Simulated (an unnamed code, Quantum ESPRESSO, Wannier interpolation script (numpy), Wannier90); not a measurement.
**Tl: intrinsic spin Hall effect**

Aim: the intrinsic spin Hall conductivity of Tl and its change with filling.

Main program and level: unnamed code; PBE, plane waves, spinors with spin–orbit coupling; Wannier interpolation.

## (1) The starting structure

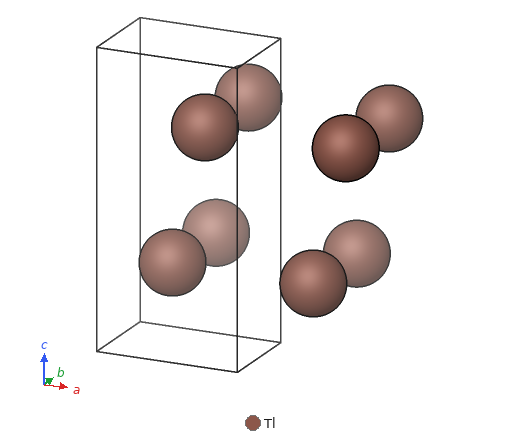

The cell as given, slightly off an axis (thallium brown). 2×2×1 cells are drawn.

The cell is taken from the Crystallography Open Database. 

## (2) SCF on spinors

A spin Hall current needs spin–orbit coupling here, so the states are spinors from the start. The run fixes the density and the energy scale for the windows of the Wannier step. A path through the zone is solved too, as a test for the model.

The input, input.yaml:

```yaml
crystal:
  lattice:
    - [3.456, 0.0, 0.0]
    - [-1.728, 2.9929837955, 0.0]
    - [0.0, 0.0, 5.525]
  atoms:
    - { symbol: Tl, position: [0.3333333333, 0.6666666667, 0.25] }
    - { symbol: Tl, position: [0.6666666667, 0.3333333333, 0.75] }
kpoints:
  mp_grid: { grid: [7, 7, 4] }
  band_path:
    path:
      - [0.0, 0.0, 0.0]
      - [0.5, 0.0, 0.0]
      - [0.3333333333, 0.3333333333, 0.0]
      - [0.0, 0.0, 0.0]
      - [0.0, 0.0, 0.5]
      - [0.5, 0.0, 0.5]
    npoints: 15
scf:
  occupations: { method: fermi_dirac, width: 0.05 }
  n_extra_bands: 12
  max_iter: 120
hamiltonian:
  xc: pbe
magnetization:
  noncollinear: true
  spin_orbit: true
output:
  write_bands: true
  eigenvalues: true
checkpoint:
  write: ck
```

The run is started by

```
$ dft run input.yaml --threads 2 --pin off --max-ram 6144MiB --backend cpu --events-out ev --progress --plain --runs-dir out
```

Numbers of over 12 decimals in the logs are rounded to 6 here.

The program printed:

```text
scf.n_extra_bands = 12 over 26 filled bands (N_el = 26.0): the run solves 38 bands
Engine: dft, aarch64-unknown-linux-gnu
Pseudopotentials: kind: paw_fr
Pseudopotential: Tl, paw_fr, valence charge 13, recommended cutoff 420 eV (normal), Tl.paw#standard-fr
Functional definition: PBE
  parameter kappa = 0.804
  parameter beta = 0.066725
  exchange = pbe_x(kappa = kappa, mu = beta*pi^2/3)
  correlation = pbe_c(beta = beta)
non-collinear run that drives no moment, with spin-orbit: no starting moment large enough to seed its density (crystal.atoms[].spin), no starting occupations that ask for one, no magnetisation constraint and no magnetic field, so the semilocal B_xc is pinned to zero
Crystal: 2 atoms, lattice volume = 57.149 Å³
Basis set: ecut = 420 eV, 1105 PW (Γ)
Bands: 38, of which v1, the nominal top of the filled ones, is band 26 counted from 1 (25 counted from 0)
Symmetry: 24 space group operations + 24 with time reversal
Magnetic group: BNS 194.264 (UNI 1494), of the structure as read, at distance tolerance 3.9e-5 Å
k-points: 24 of 196
Projection manifold: j_resolved (fully-relativistic pseudo-atomic orbitals)
Non-local potential: Tl, projectors of the file, l = 0: 2, l = 1: 4, l = 2: 4, l = 3: 2
PAW form: soft (Blöchl's): semilocal exchange-correlation on the pseudo side does not see the compensation charge
PAW one-centre angular grid: Tl, 590 points (default); XC on 64 Gauss nodes
Initial density: superposition of atomic densities (chi_scale 0.1, normalization cell)
Initial wavefunctions: pseudopotential atomic-orbital guess
Functional: x = pbe(κ = 0.804, μ = 0.219515), c = pbe(β = 0.066725)
SCF iter   1: F=—  HF=-22959.892092 eV  |F-HF|=—  |Δ(HF+E_count)|=         —  Δρ=1.18e-2  dr2=1.10e-1  dr2_m=0.00e0 (ungated)  ethr=3.10e-3  |M|=0.00e0 ∫|m|=0.00e0 μB  |m|>n=0.0e0 m-floor=0.0e0 τ_xc=0.0e0  β_m=0.30  ⟨swp⟩=6.7  Hψ=2195  notcnv=0  defer=24
preconditioner: auto → Kerker (q_TF=auto, 2.393 Å⁻¹)  [metal: Δε(μ)=0.127 eV  Ē_g=14.883 eV  σ=0.050 eV  W_gap=0.45  n_scr=22 (ndim 8)  ℏωp=25.0 eV  f_vac=0.000  D(μ)=1.92/eV (n_scr^D=22)]
spin=Noncollinear: Kerker preconditioning applied to the charge; magnetization (m_x, m_y, m_z) channels mix plain (no charge-response kernel on spin).
SCF iter   2: F=—  HF=-22959.862500 eV  |F-HF|=—  |Δ(HF+E_count)|=   2.96e-2  Δρ=8.90e-3  dr2=6.31e-2  dr2_m=0.00e0 (ungated)  ethr=4.22e-4  |M|=0.00e0 ∫|m|=0.00e0 μB  |m|>n=0.0e0 m-floor=0.0e0 τ_xc=0.0e0  β_m=0.65  ⟨swp⟩=1.1  Hψ=555  notcnv=0  defer=72
SCF iter   3: F=—  HF=-22959.842185 eV  |F-HF|=—  |Δ(HF+E_count)|=   2.03e-2  Δρ=2.56e-3  dr2=2.04e-3  dr2_m=0.00e0 (ungated)  ethr=2.43e-4  |M|=0.00e0 ∫|m|=0.00e0 μB  |m|>n=0.0e0 m-floor=0.0e0 τ_xc=0.0e0  β_m=0.82  ⟨swp⟩=2.0  Hψ=778  notcnv=0  defer=128
SCF iter   4: F=—  HF=-22959.842474 eV  |F-HF|=—  |Δ(HF+E_count)|=   2.88e-4  Δρ=7.75e-4  dr2=5.49e-4  dr2_m=0.00e0 (ungated)  ethr=7.85e-6  |M|=0.00e0 ∫|m|=0.00e0 μB  |m|>n=0.0e0 m-floor=0.0e0 τ_xc=0.0e0  β_m=0.80  ⟨swp⟩=2.0  Hψ=786  notcnv=0  defer=134
SCF iter   5: F=—  HF=-22959.842348 eV  |F-HF|=—  |Δ(HF+E_count)|=   1.26e-4  Δρ=2.30e-4  dr2=4.01e-5  dr2_m=0.00e0 (ungated)  ethr=2.11e-6  |M|=0.00e0 ∫|m|=0.00e0 μB  |m|>n=0.0e0 m-floor=0.0e0 τ_xc=0.0e0  β_m=0.90  ⟨swp⟩=2.1  Hψ=701  notcnv=0  defer=134
SCF iter   6: F=—  HF=-22959.842355 eV  |F-HF|=—  |Δ(HF+E_count)|=   7.11e-6  Δρ=3.33e-5  dr2=8.08e-7  dr2_m=0.00e0 (ungated)  ethr=1.54e-7  |M|=0.00e0 ∫|m|=0.00e0 μB  |m|>n=0.0e0 m-floor=0.0e0 τ_xc=0.0e0  β_m=0.95  ⟨swp⟩=2.6  Hψ=753  notcnv=0  defer=134
SCF iter   7: F=-22959.842355 eV  HF=-22959.842355 eV  |F-HF|=2.47e-8  |Δ(HF+E_count)|=   3.56e-7  Δρ=1.08e-5  dr2=7.95e-8  dr2_m=0.00e0 (ungated)  ethr=3.85e-10  |M|=0.00e0 ∫|m|=0.00e0 μB  |m|>n=0.0e0 m-floor=0.0e0 τ_xc=0.0e0  ⟨swp⟩=8.4  Hψ=1776  notcnv=0
SCF 1 converged in 7 iterations: F = -22959.842355 eV  dr2 = 7.95e-8
  greatest PAW one-centre occupation: 0.961 electrons in one spin orbital (limit 2), on the Tl atom at site 1 (counted from 0), in its partial waves of l = 2
NSCF: frozen V_eff on 76 k-points
SCF converged after 7 iterations
Magnetization: |M| = 0.0000 μB,  M = (+0.0000, +0.0000, +0.0000) μB
Absolute magnetization: 0.0000 μB (∫|m|)
  site 0: m = (+0.0000, +0.0000, +0.0000) μB, |m| = 0.0000 μB  (R = 1.41 Å)
  site 1: m = (+0.0000, +0.0000, +0.0000) μB, |m| = 0.0000 μB  (R = 1.41 Å)
Free energy (F): -22959.842355 eV
Harris-Foulkes:  -22959.842355 eV  (|F-HF|=2.47e-8)
Internal energy: -22959.827637 eV  (E = F + TS)
E sigma→0 (E₀):  -22959.834996 eV
Entropy (-TS):   -0.014718 eV (-7.359 meV/atom)
Fermi energy:    10.299330 eV
--- Per-component energies (eV) ---
  E_band       = 16.838038
  E_kinetic    = 668.838023
  E_local      = -1744.673556  (includes V_loc(G=0)·N_el)
  E_nonlocal   = 632.733965
  E_hartree    = 645.096807
  E_xc         = -461.690065
  E_vxc        = -285.172124  (∫ρ·V_xc dr)
  E_paw        = -20401.322714  (= ΣΔE_a)
  E_vpaw       = -545.069783  (= ΣTr[D̂ρ^β])
  E_aug_tail   = 0.000066  (compensation charges beyond the density's cutoff)
  E_ewald      = -2298.810164
  E_smearing   = -0.014718  (= −TS)
  E_closure    = -0.000000  (closes the sum)
  Σ components = -22959.842355   (vs F -22959.842355, Δ=0.00e0)
--- Band table (eV; the first three rows and the last of 24) ---
  k-point 0: bands = [... 22 lower, 5.3685, 5.3685, 7.4667, 7.4667, 17.4028, 17.4028, 18.6145, 18.6145, ... 8 higher]
  k-point 1: bands = [... 22 lower, 3.6358, 3.6358, 9.8518, 9.8518, 17.2746, 17.2746, 17.6637, 17.6637, ... 8 higher]
  k-point 2: bands = [... 22 lower, 1.8414, 1.8414, 13.5452, 13.5452, 13.5452, 13.5452, 18.3946, 18.3946, ... 8 higher]
  k-point 23: bands = [... 22 lower, 5.9913, 5.9913, 9.2529, 9.2529, 9.4860, 9.4860, 11.1494, 11.1494, ... 8 higher]
```

Wall time 10 s (2 threads of Arm Neoverse V2, shared host); peak memory 0.41 GiB.

This step gave:

```
Fermi energy : 10.30 eV
```

The run, held to time reversal, converged; its Fermi energy lies at 10.30 eV on this program's zero.

## (3) Wannier functions

The dense sums are done on a tight-binding model made from this coarse mesh. The frozen window covers the Fermi energy, where the model has to be best; the outer window reaches high to give the trial orbitals states to project on.

Trial orbitals: Tl 6s, Tl 6p and Tl 5d (36 spinor functions). The windows are counted from the Fermi energy of the run before: outer to 16.3 eV above it, frozen to 3.0 eV.

input.yaml, the sections that differ from step 2:

```yaml
kpoints:
  mp_grid: { grid: [7, 7, 4] }
checkpoint:
  read: ck
output:
  wannier:
    kmesh: [5, 5, 3]
    projections:
      - { species: Tl, l: s, shell: 6 }
      - { species: Tl, l: p, shell: 6 }
      - { species: Tl, l: d, shell: 5 }
    seedname: w
    disentanglement:
      window: [-3.35, 26.56]
      frozen_window: [-3.35, 13.3]
      conv_tol: 1.0e-07
      mix: 0.5
    minimise: true
    conv_tol: 1.0e-05
    max_iter: 1500
    write_tb: true
# crystal, scf, hamiltonian, magnetization: as in step 2
```

The program printed:

```text
[...]
Crystal: 2 atoms, lattice volume = 57.149 Å³
Basis set: ecut = 420 eV, 1105 PW (Γ)
Bands: 38, of which v1, the nominal top of the filled ones, is band 26 counted from 1 (25 counted from 0)
Symmetry: 24 space group operations + 24 with time reversal
[...]
k-points: 24 of 196
Projection manifold: j_resolved (fully-relativistic pseudo-atomic orbitals)
[...]
Stability of the state it starts from, as read at its close in the noncollinear treatment: not read negative (Ritz values of 1 − χ₀K, real part plus size of imaginary part, from 0.92 to 1.5, by its mixing steps under the symmetry group of the SCF that read it)
[...]
iter 1 solved again at ethr=7.70e-7 eV; its pass at ethr=3.10e-3 eV (dr2=2.00e-4 eV) is discarded
SCF iter   1: F=—  HF=-22959.842353 eV  |F-HF|=—  |Δ(HF+E_count)|=         —  Δρ=1.08e-5  dr2=8.19e-8  dr2_m=0.00e0 (ungated)  ethr=7.70e-7  |M|=0.00e0 ∫|m|=0.00e0 μB  |m|>n=0.0e0 m-floor=0.0e0 τ_xc=0.0e0  β_m=0.30  ⟨swp⟩=2.7  Hψ=3204  notcnv=0
eigensolver tolerance schedule: the retry pair's looser diagonalisation over-reported the residual by 2443.53 of it (diagonalisation noise at 1.54 of the residual, at the tolerance the schedule requests for it); recorded, not acted on — ethr = c·dr2/N_el stays at c = 1.0e-1
[...]
SCF iter   2: F=—  HF=-22959.842355 eV  |F-HF|=—  |Δ(HF+E_count)|=   1.81e-6  Δρ=7.88e-6  dr2=4.30e-8  dr2_m=0.00e0 (ungated)  ethr=3.15e-10  |M|=0.00e0 ∫|m|=0.00e0 μB  |m|>n=0.0e0 m-floor=0.0e0 τ_xc=0.0e0  β_m=0.65  ⟨swp⟩=6.0  Hψ=1611  notcnv=0
SCF iter   3: F=-22959.842355 eV  HF=-22959.842355 eV  |F-HF|=9.57e-10  |Δ(HF+E_count)|=   5.09e-9  Δρ=2.57e-6  dr2=2.52e-9  dr2_m=0.00e0 (ungated)  ethr=1.65e-10  |M|=0.00e0 ∫|m|=0.00e0 μB  |m|>n=0.0e0 m-floor=0.0e0 τ_xc=0.0e0  ⟨swp⟩=1.0  Hψ=1321  notcnv=0
SCF 1 converged in 3 iterations: F = -22959.842355 eV  dr2 = 2.52e-9
[...]
NSCF: frozen V_eff on 13 k-points
the Wannier pass solved 13 of the 75 points of its mesh, and has the states at the others by symmetry: states obtained by the crystal's operations at points that were solved too leave a residual of 3.12e-13 eV (read by the count's bands and the next), within 6.67e-6 eV
[...]
SCF converged after 3 iterations
Magnetization: |M| = 0.0000 μB,  M = (+0.0000, +0.0000, +0.0000) μB
Absolute magnetization: 0.0000 μB (∫|m|)
  site 0: m = (+0.0000, +0.0000, +0.0000) μB, |m| = 0.0000 μB  (R = 1.41 Å)
  site 1: m = (+0.0000, +0.0000, +0.0000) μB, |m| = 0.0000 μB  (R = 1.41 Å)
Free energy (F): -22959.842355 eV
[...]
Internal energy: -22959.827637 eV  (E = F + TS)
E sigma→0 (E₀):  -22959.834996 eV
Entropy (-TS):   -0.014718 eV (-7.359 meV/atom)
Fermi energy:    10.299376 eV
[...]
--- Band table (eV; the first three rows and the last of 24) ---
  k-point 0: bands = [... 22 lower, 5.3686, 5.3686, 7.4667, 7.4667, 17.4029, 17.4029, 18.6146, 18.6146, ... 8 higher]
  k-point 1: bands = [... 22 lower, 3.6359, 3.6359, 9.8518, 9.8518, 17.2747, 17.2747, 17.6638, 17.6638, ... 8 higher]
  k-point 2: bands = [... 22 lower, 1.8415, 1.8415, 13.5452, 13.5452, 13.5452, 13.5452, 18.3947, 18.3947, ... 8 higher]
  k-point 23: bands = [... 22 lower, 5.9913, 5.9913, 9.2529, 9.2529, 9.4861, 9.4861, 11.1494, 11.1494, ... 8 higher]
Wannier search: line search 1 of at most 1500: gauge-dependent spread (as the search counts it) 17.5261103 Å², largest recent change 4.7e0 Å² and fall left 4.2e-2 Å² against conv_tol 1.0e-5 Å², 0 stops escaped
WARN: <dir> 1752 periodic images of 1626 elements of H(R) lie 4.88e-4 to 1.95e-3 Å beyond their element's nearest image, near the 9.77e-4 Å window within which an element is shared among its images; whether they share it moves the interpolated H(k) by 4.1e-2 eV (Frobenius norm, root mean square over the Brillouin zone); at the model's own mesh points H(k) does not change
```

Elapsed: 18 s, on 2 threads; peak memory 0.53 GiB.

This step gave:

| Quantity | Value |
| --- | --- |
| gauge-invariant spread | 35.55 Å² |
| total spread | 44.44 Å² |
| line searches of the spread | 71 |
| subspace iterations | 41 |
| mean miss of frozen states between mesh points | 0.008625 eV |

## (4) Sums over the zone

The spin Berry curvature peaks sharply where spin–orbit coupling splits states near the Fermi energy, so the sum is repeated on finer meshes, and a temperature smooths the occupation step.

A script picks the subspace from the projections, lowers the spread by a short descent, and takes spin and orbital operators from the orthonormalised projections. Pairs of states closer than 0.02 eV are damped in the spin and orbital sums (the key broadening serves the optics alone). Meshes are rounded to multiples of the Wannier mesh, and the results are averaged over the point group, which imposes its zeros and equalities. The tops of the windows are set anew from the energies on the Wannier mesh. 

The input, berry.in:

```
seed = w
model = projections
fermi_energy = 10.29933
temperature = 100
threads = 2
electrons = 26
meshes = 25 25 15  55 55 33  80 80 48
reduce_mesh = true
outer_window = -3.35 25.91
frozen_window = -3.35 13.30
subspace_iterations = 15
spread_steps = 150
start = atomic
broadening = 0.1
bands_file = bands.tsv
path = 0 0 0  0.5 0 0  0.33333333 0.33333333 0  0 0 0  0 0 0.5  0.5 0 0.5
check_window = 1.5
```

The run is started by

```
$ python berry.py berry.in
```

The program printed:

```text
Wannier interpolation of Berry-phase quantities

 bands 56, functions 36, k-points 75 (5 5 3), neighbours 8
 states in the outer window: 40 to 54; frozen: 26 to 32
 subspace: Omega_I = 35.9383 A^2 after 15 iterations; least singular value of the projections 3.14e-01; spread descent 150 steps; share on the trial orbitals 0.9972
 total spread 45.2745 A^2
   n      centre (A)                     spread (A^2)
   1    0.3009    2.5251    1.0727     1.5852
   2   -0.3644    2.5044    1.1058     1.5790
   3    2.1048    0.4918    3.8826     1.5969
   4    2.0418    0.4933    3.8080     1.5766
   5    0.1030    2.3378    1.9043     1.4551
   6   -0.0947    2.3233    1.9155     1.4684
[...]
sums are averaged over 48 operations of the point group (24 with time reversal)
 Fermi level of the model for 26 electrons at 100 K: 10.2753 eV (-24 meV from the typed one)

 bands on the path within 1.5 eV of the Fermi level: miss against the run's own, r.m.s. 98.8 meV, largest 224 meV (317 levels)
 model ready after 21 s

 anomalous Hall conductivity at the Fermi level (S/cm)
   mesh            T = 0: yz          zx          xy    |  T: yz          zx          xy       seconds   points summed
   25   25   15          0.0         0.0         0.0  |         0.0         0.0         0.0      11.6      9375
   55   55   33          0.0         0.0         0.0  |         0.0         0.0         0.0       8.9      7200
   80   80   48          0.0         0.0         0.0  |         0.0         0.0         0.0      25.6     20250
 mesh 25 25 15: spin Hall z:xy x:yz y:zx    -563.0    -731.9    -801.5; orbital    1178.5    1231.2    1099.8; Nernst   0.000   0.000   0.000
 mesh 55 55 33: spin Hall z:xy x:yz y:zx    -554.3    -735.1    -851.3; orbital    1166.9    1222.2    1081.3; Nernst   0.000   0.000   0.000
 mesh 80 80 48: spin Hall z:xy x:yz y:zx    -559.4    -781.2    -850.4; orbital    1168.3    1218.0    1077.6; Nernst   0.000   0.000   0.000
 largest part removed by the averaging on the shifted mesh 25 25 15 (noise of model and mesh): ahc 9, shc 32, ohc 20

 at the Fermi level, T = 100 K: states below 26.000, density of states 0.774 /eV a cell
[...]
plasma energies xx yy zz (eV):    6.898    6.898    8.345
[...]
spin Hall conductivity ((hbar/e) S/cm); rows current, columns field
   x         0.0        0.0        0.0
             0.0        0.0     -781.2
             0.0      850.4        0.0
   y         0.0        0.0      781.2
             0.0        0.0        0.0
          -850.4        0.0        0.0
   z         0.0     -559.4        0.0
           559.4        0.0        0.0
             0.0        0.0        0.0
 orbital (atom-centred) Hall conductivity ((hbar/e) S/cm); rows current, columns field
   x         0.0        0.0        0.0
             0.0        0.0     1218.0
             0.0    -1077.6        0.0
   y         0.0        0.0    -1218.0
             0.0        0.0        0.0
          1077.6        0.0        0.0
   z         0.0     1168.3        0.0
         -1168.3        0.0        0.0
             0.0        0.0        0.0
[...]
done after 67 s
```

Run time: 68 s. Hardware: 2 threads; peak memory 0.41 GiB.

The model misses the run's bands near the Fermi energy by more than 50 meV r.m.s. or 400 meV, so its sums are not taken as properties.

Read from the output:

```yaml
least_singular_value_of_the_projections: 0.3141
miss_along_the_path_near_the_fermi_energy_r_m_s: 0.09884 eV
miss_along_the_path_near_the_fermi_energy_largest: 0.2235 eV
```

(Continued in part 2 of 2.)

[Logs and program files are shortened in this print: banners, set-up blocks, solver, clock and traceback lines can be left out without a mark of their own.]

[Logs are printed without paths, hosts, clocks, repeated set-up lines and the standing remarks that a program may print on its own settings, such as how far it seeks lower states.]

[Hosts, paths, dates, database ids (printed as entryN), source tags and the programs' standing remarks are cut or masked in the printed files.]

[Where a cell is said to come from a database of computed structures, the database is the Materials Project.]

[Lattice constants of own cells that a recipe calls measured were typed without a cited source.]

[This study's Quantum ESPRESSO runs used version 7.5.]
